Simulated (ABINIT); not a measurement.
# RhTe: positron calculation (part 1 of 2)

- system: RhTe (P6₃/mmc, 4 atoms in the cell)
- method: Kohn-Sham DFT of a periodic cell, PBEsol, JTH PAW PBE v2.0, no spin polarisation (ABINIT 10.8.3)

The structure derives from an entry of the Crystallography Open Database.

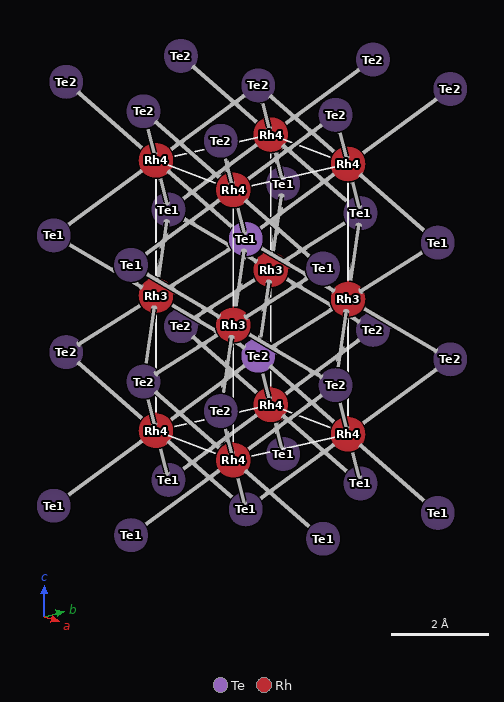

Figure 1. The structure as given in the input (ball-and-stick view of the cell of the calculation, seen slightly off an axis; neighbours outside the cell are drawn fainter; atoms are numbered from 1 in the order of the input). An atom can appear more than once, as a periodic image.

### Input
```
# Datasets
ndtset 2

# Pseudopotentials
pp_dirpath "./"
pseudos "Te.GGA_PBE-JTH.xml, Rh.GGA_PBE-JTH.xml"

# Structure
acell 3*1.0 Angstrom
rprim
     3.9900000000     0.0000000000     0.0000000000
    -1.9950000000     3.4554413611     0.0000000000
     0.0000000000     0.0000000000     5.6600000000
ntypat 2
znucl 52 45
natom 4
typat 1 1 2 2
xred
            2/3            1/3            3/4
            1/3            2/3            1/4
            0.0            0.0            1/2
            0.0            0.0            0.0

# Plane-wave basis
ecut 353.748021 eV
pawecutdg 26.0

# Exchange and correlation
ixc -116133

# SCF cycle
nstep 80

# Output
iomode 3
prteig 0
prtebands 0
prtwf 0

# Dataset 1: electrons
kptopt1 1
ngkpt1 6 6 4
nshiftk1 1
shiftk1 0.0 0.0 0.0
nband1 28
occopt1 3
tsmear1 0.05 eV
tolvrs1 1.0e-10
prtden1 1

# Dataset 2: positron in the electrons' density
positron2 1
ixcpositron2 3
getden2 1
kptopt2 0
nkpt2 1
kpt2 0.0 0.0 0.0
nband2 1
occopt2 2
occ2 1.0
posocc2 1.0
toldfe2 1.0e-7
nline2 10
nnsclo2 2
optforces2 0
optstress2 0
prtden2 0
```

Run as:
```bash
abinit run.abi > log 2>&1
```

### What the program printed
```
.Version 10.8.3 of ABINIT
 DATASET    1 : space group P6_3/m m c (#194); Bravais hP (primitive hexag.)
================================================================================
 Values of the parameters that define the memory need for DATASET  1.
     intxc =       0    ionmov =       0      iscf =      17    lmnmax =      18
     lnmax =       6     mgfft =      36  mpssoang =       3    mqgrid =    3001
     natom =       4  nloc_mem =       2    nspden =       1   nspinor =       1
    nsppol =       1      nsym =      24    n1xccc =       1    ntypat =       2
    occopt =       3   xclevel =       2
       mpw =        1200          nfft =       26244          nkpt =          21
 PAW method is used; the additional fine FFT grid is defined by:
   mgfftf=        50    nfftf =     64800
================================================================================
================================================================================

 DATASET    2 : space group P6_3/m m c (#194); Bravais hP (primitive hexag.)
================================================================================
 Values of the parameters that define the memory need for DATASET  2.
     intxc =       0    ionmov =       0      iscf =      17    lmnmax =      18
     lnmax =       6     mgfft =      36  mpssoang =       3    mqgrid =    3001
     natom =       4  nloc_mem =       2    nspden =       1   nspinor =       1
    nsppol =       1      nsym =      24    n1xccc =       1    ntypat =       2
    occopt =       2   xclevel =       2
       mpw =         585          nfft =       26244          nkpt =           1
 PAW method is used; the additional fine FFT grid is defined by:
   mgfftf=        50    nfftf =     64800
================================================================================
================================================================================

--------------------------------------------------------------------------------
------------- Echo of variables that govern the present computation ------------
--------------------------------------------------------------------------------
 -outvars: echo values of preprocessed input variables --------
            acell      1.8897261259E+00  1.8897261259E+00  1.8897261259E+00 Bohr
              amu      1.27600000E+02  1.02905500E+02
             ecut      1.30000000E+01 Hartree
           getden1          0
           getden2          1
              ixc     -116133
      ixcpositron1          1
      ixcpositron2          3
           jdtset        1    2
           kptopt1          1
           kptopt2          0
         kptrlatt        6    0    0      0    6    0      0    0    4
          kptrlen1     4.27833995E+01
          kptrlen2     3.00000000E+01
            natom           4
            nband1         28
            nband2          1
           ndtset           2
            ngfft          27      27      36
          ngfftdg          36      36      50
             nkpt1         21
             nkpt2          1
            nline1          4
            nline2         10
           nnsclo1          0
           nnsclo2          2
            nstep          80
             nsym          24
           ntypat           2
           occopt1          3
           occopt2          2
        optforces1          2
        optforces2          0
        optstress1          1
        optstress2          0
        pawecutdg      2.60000000E+01 Hartree
         positron1          0
         positron2          1
           prtden1          1
           prtden2          0
        prtebands           0
           prteig           0
            prtwf           0
            rprim      3.9900000000E+00  0.0000000000E+00  0.0000000000E+00
                      -1.9950000000E+00  3.4554413611E+00  0.0000000000E+00
                       0.0000000000E+00  0.0000000000E+00  5.6600000000E+00
           shiftk1     0.00000000E+00  0.00000000E+00  0.00000000E+00
           shiftk2     5.00000000E-01  5.00000000E-01  5.00000000E-01
          spgroup         194
           toldfe1     0.00000000E+00 Hartree
           toldfe2     1.00000000E-07 Hartree
           tolvrs1     1.00000000E-10
           tolvrs2     0.00000000E+00
           tsmear1     1.83746611E-03 Hartree
           tsmear2     1.00000000E-02 Hartree
            typat      1  1  2  2
           useylm           1
           xangst      1.9950000000E+00  1.1518137870E+00  4.2450000000E+00
                       1.8016527851E-17  2.3036275741E+00  1.4150000000E+00
                       0.0000000000E+00  0.0000000000E+00  2.8300000000E+00
                       0.0000000000E+00  0.0000000000E+00  0.0000000000E+00
            xcart      3.7700036212E+00  2.1766126055E+00  8.0218874045E+00
                       3.4046303379E-17  4.3532252111E+00  2.6739624682E+00
                       0.0000000000E+00  0.0000000000E+00  5.3479249363E+00
                       0.0000000000E+00  0.0000000000E+00  0.0000000000E+00
             xred      6.6666666667E-01  3.3333333333E-01  7.5000000000E-01
                       3.3333333333E-01  6.6666666667E-01  2.5000000000E-01
                       0.0000000000E+00  0.0000000000E+00  5.0000000000E-01
                       0.0000000000E+00  0.0000000000E+00  0.0000000000E+00
            znucl       52.00000   45.00000

================================================================================

 chkinp: Checking input parameters for consistency, jdtset=   1.

 chkinp: Checking input parameters for consistency, jdtset=   2.

================================================================================
== DATASET  1 ==================================================================

--- !DatasetInfo
iteration_state: {dtset: 1, }
dimensions: {natom: 4, nkpt: 21, mband: 28, nsppol: 1, nspinor: 1, nspden: 1, mpw: 1200, }
cutoff_energies: {ecut:  13.0, pawecutdg:  26.0, }
electrons: {nelect:   4.60000000E+01, charge:   0.00000000E+00, occopt:   3.00000000E+00, tsmear:   1.83746611E-03, }
meta: {optdriver: 0, ionmov: 0, optcell: 0, iscf: 17, paral_kgb: 0, }
...

 Real(R)+Recip(G) space primitive vectors, cartesian coordinates (Bohr,Bohr^-1):
 R(1)=  7.5400072  0.0000000  0.0000000  G(1)=  0.1326259  0.0765716  0.0000000
 R(2)= -3.7700036  6.5298378  0.0000000  G(2)=  0.0000000  0.1531432  0.0000000
 R(3)=  0.0000000  0.0000000 10.6958499  G(3)=  0.0000000  0.0000000  0.0934942
 Unit cell volume ucvol=  5.2661043E+02 bohr^3
 Angles (23,13,12)=  9.00000000E+01  9.00000000E+01  1.20000000E+02 degrees

 Coarse grid specifications (used for wave-functions):

 getcut: wavevector=  0.0000  0.0000  0.0000  ngfft=  27  27  36
         ecut(hartree)=     13.000   => boxcut(ratio)=   2.07372

 Fine grid specifications (used for densities):

 getcut: wavevector=  0.0000  0.0000  0.0000  ngfft=  36  36  50
         ecut(hartree)=     26.000   => boxcut(ratio)=   2.03659

--- Pseudopotential description ------------------------------------------------
- pspini: atom type   1  psp file is ./Te.GGA_PBE-JTH.xml
 Pseudopotential format is: paw10
 basis_size (lnmax)=  4 (lmn_size=  8), orbitals=   0   0   1   1
 Spheres core radius: rc_sph= 2.31107438
 Shapefunction is SIN type: shapef(r)=[sin(pi*r/rshp)/(pi*r/rshp)]**2
 Radius for shape functions =  2.10488624
 Compensation charge density is not taken into account in XC energy/potential

- pspini: atom type   2  psp file is ./Rh.GGA_PBE-JTH.xml
 Pseudopotential format is: paw10
 basis_size (lnmax)=  6 (lmn_size= 18), orbitals=   0   0   1   1   2   2
 Spheres core radius: rc_sph= 2.21251062
 Shapefunction is SIN type: shapef(r)=[sin(pi*r/rshp)/(pi*r/rshp)]**2
 Radius for shape functions =  2.00372819
 Compensation charge density is not taken into account in XC energy/potential

   1.21608576E+04                                ecore*ucvol(ha*bohr**3)
--------------------------------------------------------------------------------

================================================================================

--- !BeginCycle
iteration_state: {dtset: 1, }
solver: {iscf: 17, nstep: 80, nline: 4, wfoptalg: 10, }
tolerances: {tolvrs: 1.00E-10, }
...

     iter   Etot(hartree)      deltaE(h)  residm     nres2
 ETOT  1  -236.67854776029    -2.367E+02 1.232E+01 1.240E+01
 ETOT  2  -239.68085599096    -3.002E+00 1.022E-01 2.603E+01
 ETOT  3  -239.52559980763     1.553E-01 2.570E-02 1.001E+00
 ETOT  4  -239.52485710787     7.427E-04 1.830E-02 4.477E-01
 ETOT  5  -239.52165571496     3.201E-03 4.112E-03 4.635E-02
 ETOT  6  -239.52130432852     3.514E-04 4.597E-03 2.238E-03
 ETOT  7  -239.52131777096    -1.344E-05 1.137E-03 7.939E-04
 ETOT  8  -239.52131431271     3.458E-06 1.603E-03 1.342E-05
 ETOT  9  -239.52131446260    -1.499E-07 9.805E-04 7.564E-06
 ETOT 10  -239.52131443286     2.973E-08 1.180E-03 3.289E-07
 ETOT 11  -239.52131443108     1.782E-09 5.891E-04 2.162E-08
 ETOT 12  -239.52131443107     1.396E-11 5.097E-04 6.827E-10
 ETOT 13  -239.52131443108    -1.037E-11 3.521E-04 1.618E-10
 ETOT 14  -239.52131443108     1.506E-12 1.693E-04 4.731E-12

 At SCF step   14       nres2   =  4.73E-12 < tolvrs=  1.00E-10 =>converged.

 Cartesian components of stress tensor (hartree/bohr^3)
  sigma(1 1)= -5.54143040E-05  sigma(3 2)=  0.00000000E+00
  sigma(2 2)= -5.54143040E-05  sigma(3 1)=  0.00000000E+00
  sigma(3 3)= -3.85163959E-05  sigma(2 1)=  0.00000000E+00

--- !ResultsGS
iteration_state: {dtset: 1, }
comment   : Summary of ground state results
lattice_vectors:
- [  7.5400072,   0.0000000,   0.0000000, ]
- [ -3.7700036,   6.5298378,   0.0000000, ]
- [  0.0000000,   0.0000000,  10.6958499, ]
lattice_lengths: [   7.54001,    7.54001,   10.69585, ]
lattice_angles: [ 90.000,  90.000, 120.000, ] # degrees, (23, 13, 12)
lattice_volume:   5.2661043E+02
convergence: {deltae:  1.506E-12, res2:  4.731E-12, residm:  1.693E-04, diffor: null, }
etotal    :  -2.39521314E+02
entropy   :   0.00000000E+00
fermie    :   2.96776610E-02
cartesian_stress_tensor: # hartree/bohr^3
- [ -5.54143040E-05,   0.00000000E+00,   0.00000000E+00, ]
- [  0.00000000E+00,  -5.54143040E-05,   0.00000000E+00, ]
- [  0.00000000E+00,   0.00000000E+00,  -3.85163959E-05, ]
pressure_GPa:   1.4646E+00
xred      :
- [  6.6667E-01,   3.3333E-01,   7.5000E-01, Te]
- [  3.3333E-01,   6.6667E-01,   2.5000E-01, Te]
- [  0.0000E+00,   0.0000E+00,   5.0000E-01, Rh]
- [  0.0000E+00,   0.0000E+00,   0.0000E+00, Rh]
cartesian_forces: # hartree/bohr
- [ -2.92945413E-30,  -3.62425956E-30,  -0.00000000E+00, ]
- [  2.09246723E-30,   3.14102496E-30,  -0.00000000E+00, ]
- [  4.18493447E-31,   2.41617304E-31,  -0.00000000E+00, ]
- [  4.18493447E-31,   2.41617304E-31,  -0.00000000E+00, ]
force_length_stats: {min:   4.83234609E-31, max:   4.66014580E-30, mean:   2.35019949E-30, }
...

 Integrated electronic density in atomic spheres:
 ------------------------------------------------
 Atom  Sphere_radius  Integrated_density
    1        2.31107          3.09308149
    2        2.31107          3.09308149
    3        2.21251         14.97055278
    4        2.21251         14.97055278

================================================================================

 ----iterations are completed or convergence reached----

 Mean square residual over all n,k,spin=   10.388E-07; max=  16.930E-05
 reduced coordinates (array xred) for    4 atoms
       0.666666666667      0.333333333333      0.750000000000
       0.333333333333      0.666666666667      0.250000000000
       0.000000000000      0.000000000000      0.500000000000
       0.000000000000      0.000000000000      0.000000000000
 rms dE/dt=  9.6400E-30; max dE/dt=  2.5244E-29; dE/dt below (all hartree)
    1       0.000000000000      0.000000000000      0.000000000000
    2      -0.000000000000     -0.000000000000      0.000000000000
    3       0.000000000000      0.000000000000      0.000000000000
    4       0.000000000000      0.000000000000      0.000000000000

 cartesian coordinates (angstrom) at end:
    1      1.99500000000000     1.15181378703333     4.24500000000000
    2      0.00000000000000     2.30362757406667     1.41500000000000
    3      0.00000000000000     0.00000000000000     2.83000000000000
    4      0.00000000000000     0.00000000000000     0.00000000000000

 cartesian forces (hartree/bohr) at end:
    1     -0.00000000000000    -0.00000000000000    -0.00000000000000
    2      0.00000000000000     0.00000000000000    -0.00000000000000
    3      0.00000000000000     0.00000000000000    -0.00000000000000
    4      0.00000000000000     0.00000000000000    -0.00000000000000
 frms,max,avg= 1.7423272E-30 3.6242596E-30   0.000E+00  0.000E+00  0.000E+00 h/b
```

Timing: the ABINIT run behind this (4 atoms in its input) took 26 s of wall time on one thread of Intel Xeon Platinum 8488C (Sapphire Rapids). The host was shared, so the time is rough.
